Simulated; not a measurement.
Two G0W0 runs on Si3N4 (I-43d).

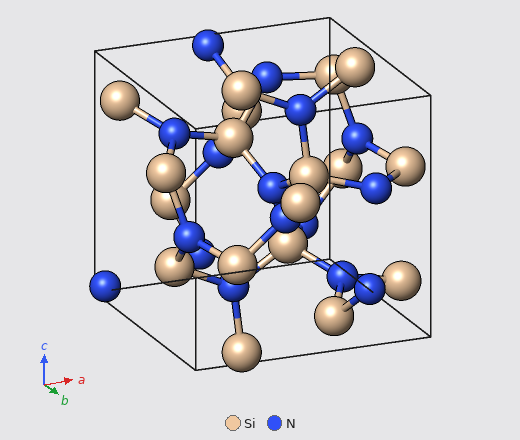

The structure (silicon light orange, nitrogen blue). Bonds to atoms that aren't drawn are left out. Some periodic images of atoms are drawn too.

It takes space group I-43d (No. 220, cubic). Conventional cell: a = 6.475 Å, b = 6.475 Å, c = 6.475 Å, α = 90.00°, β = 90.00°, γ = 90.00°. Si has 4 N at 1.75 Å nearest. Nearest to N lie 3 Si at 1.75 Å. Farther neighbours and most contacts between anions are not listed.

```xyz
14
Lattice="-3.2374 3.2374 3.2374 3.2374 -3.2374 3.2374 3.2374 3.2374 -3.2374" Properties=species:S:1:pos:R:3 pbc="T T T"
Si    2.4280    3.2374   -1.6187
Si   -1.6187    2.4280    3.2374
Si    0.8093    3.2374    1.6187
Si    1.6187    0.8093    3.2373
Si    3.2374   -1.6187    2.4280
Si    3.2374    1.6187    0.8093
N     1.8220    1.8220    1.8220
N     0.2033   -0.2033    3.0340
N     1.4154    4.6527   -1.4154
N     3.0340    0.2033   -0.2033
N    -1.4154    1.4154    4.6527
N     0.2033    0.2033    0.2033
N     4.6527   -1.4154    1.4154
N    -0.2033    3.0340    0.2033
```

The cell and positions come from the Crystallography Open Database and are kept as given unless a step says otherwise. This is not the form that Si3N4 usually takes at ambient conditions. PAW set soft_2, made with PBE.

The first (start PBE, 4×4×4 mesh, 566 empty bands, screening to 150 eV; 1 × NVIDIA H100 80GB HBM3 (shared by 3 runs) with 3 threads of AMD EPYC 7R13 (Zen 3), shared host) gave, on its mesh: starting gap 4.13 eV, G0W0 gap 5.57 eV, RPA ε∞ (mean) 4.43, 23 s.

Q: The second changes empty bands from 566 to 200 and screening cutoff (eV) from 150.0 to 75.0. What does it give?

It gave: starting gap 4.13 eV, G0W0 gap 5.32 eV, RPA ε∞ (mean) 4.53, 6.5 s. The G0W0 gap moves by −0.25 eV, +0.00 eV from the start and −0.25 eV from the correction. Σc changes by +0.47 eV at the valence top and +0.22 eV at the conduction bottom, and Σx − Vxc between them by +0.00 eV.

Limits: not at the basis limit.

[Paths, hosts, dates, memory and timing lines, banners, echoed tables and standing remarks are left out of the program output.]

[Logs are printed without paths, hosts, clocks, repeated set-up lines and the standing remarks that a program may print on its own settings, such as how far it seeks lower states.]

[Runs of the session that timed out or met a known fault of the program may be left out.]

[Cells called generated may have been cut or substituted from an entry of the Crystallography Open Database or the Materials Project.]

[Hosts, paths, dates, database ids (printed as entryN), source tags and the programs' standing remarks are cut or masked in the printed files.]
